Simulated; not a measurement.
# BClHNZn: trial inputs and their diagnosis

3 inputs were typed for BClHNZn. Each is run as it stands; the log then has to tell whether the result can be used.

Computed with an electronic-structure code, Gaussian basis. Level: the settings change from run to run.

### Step 1. The molecule

The geometry comes from an earlier relaxation with PBE0-D4 in a triple-zeta def2 set; it is a stationary point.

5 atoms, charge 0, spin multiplicity 1.

Atoms are counted from 1 here; the program's logs count them from 0.

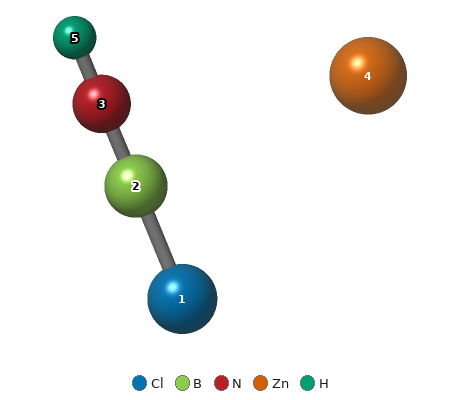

The structure; chlorine blue, boron green, nitrogen red, zinc orange, hydrogen teal; atoms are numbered from 1 in the order of the file.

### Step 2. Try 1

Contents of in.yaml:

```yaml
crystal:
  periodic: [false, false, false]
  atoms:
    - {symbol: Cl, position_ang: [0.256731, -1.423864, 1.660394]}
    - {symbol: B, position_ang: [0.492986, -0.097637, 0.638170]}
    - {symbol: N, position_ang: [0.671053, 0.872616, -0.103554]}
    - {symbol: Zn, position_ang: [-2.178596, -1.073600, -1.532533]}
    - {symbol: H, position_ang: [0.807626, 1.648785, -0.703878]}
basis:
  gaussian: {orbitals: cc-pVTZ-DK}
magnetization: {spin_polarized: true, initial_magnetization: 1}
hamiltonian: {xc: {name: B97}}
```

On the command line:

```bash
$ dft run in.yaml --threads 2 --pin off --events-out ev --progress --plain --max-ram 4352MiB
```

Log:

```text
Error: a molecule whose nuclei and cores have a total charge of 60 cannot have a net charge of 0 together with 1 unpaired electrons
```

Run time: 0.05 s. Hardware: 2 threads of Arm Neoverse V1, shared host.

Diagnosis: Refused before any calculation. The number of unpaired electrons doesn't fit the electron count. To mend it, make charge and initial_magnetization agree: an even electron count takes an even number of unpaired electrons.

### Step 3. Try 2

Contents of in.yaml:

```yaml
crystal:
  periodic: [false, false, false]
  atoms:
    - {symbol: Cl, position_ang: [0.256731, -1.423864, 1.660394]}
    - {symbol: B, position_ang: [0.492986, -0.097637, 0.638170]}
    - {symbol: N, position_ang: [0.671053, 0.872616, -0.103554]}
    - {symbol: Zn, position_ang: [-2.178596, -1.073600, -1.532533]}
    - {symbol: H, position_ang: [0.807626, 1.648785, -0.703878]}
basis:
  gaussian: {orbitals: ANO-RCC-VTZP, final_grid: {core_spheres: 5, valence_spheres: 4, degree: 11}, nuclear_model: gaussian}
hamiltonian: {xc: {name: r2SCAN}, dispersion: d3bjatm}
kpoints: {mp_grid: {grid: [2, 2, 2]}}
```

The command is unchanged.

Log:

```text
Error: invalid value for `basis.gaussian`: such a run doesn't read kpoints; remove what it names
```

It took 0.05 s on 2 threads of Arm Neoverse V1, shared host.

Diagnosis: The program refused the input. The input holds a key that doesn't belong there. To mend it, remove the key, or spell it as the input reference has it.

### Step 4. Try 3

Contents of in.yaml:

```yaml
crystal:
  periodic: [false, false, false]
  atoms:
    - {symbol: Cl, position_ang: [0.256731, -1.423864, 1.660394]}
    - {symbol: B, position_ang: [0.492986, -0.097637, 0.638170]}
    - {symbol: N, position_ang: [0.671053, 0.872616, -0.103554]}
    - {symbol: Zn, position_ang: [-2.178596, -1.073600, -1.532533]}
    - {symbol: H, position_ang: [0.807626, 1.648785, -0.703878]}
basis:
  gaussian: {orbitals: cc-pVTZ-PP}
hamiltonian: {xc: {name: LC-wPBE}}
accuracy: high
output: {forces: true}
```

The command is unchanged.

Log:

```text
Functional definition: LC-wPBE
  name "LC-wPBE"
  cite "Vydrov & Scuseria, J. Chem. Phys. 125, 234109 (2006) doi:10.1063/1.2409292"
  cite "Heyd & Scuseria, J. Chem. Phys. 120, 7274 (2004) doi:10.1063/1.1668634"
  cite "Ernzerhof & Perdew, J. Chem. Phys. 109, 3313 (1998) doi:10.1063/1.476928"
  cite "Perdew, Burke & Ernzerhof, Phys. Rev. Lett. 77, 3865 (1996) doi:10.1103/PhysRevLett.77.3865"
  parent pbe
  parameter omega = 0.4/bohr
  exchange = pbe_x_sr(omega) + exact_x_lr(omega)
  correlation = pbe_c
Error: <dir> the basis set cc-pVTZ-PP has no functions for Cl
```

Wall time 0.1 s (2 threads of Arm Neoverse V1, shared host).

**Diagnosis.** Refused before any calculation. The basis set is misnamed or doesn't suit the job. Cure: name an orbital basis set that the library holds for every element here.

### Step 5. How the tries ended

```csv
try,level,ended,cause,time
1,B97/cc-pVTZ-DK,refused,the number of unpaired electrons doesn't fit the electron count,0.05 s
2,r2SCAN/ANO-RCC-VTZP,refused,the input holds a key that doesn't belong there,0.05 s
3,LC-wPBE/cc-pVTZ-PP,refused,the basis set is misnamed or doesn't suit the job,0.1 s
```

3 refused. A refusal costs next to no computing time.
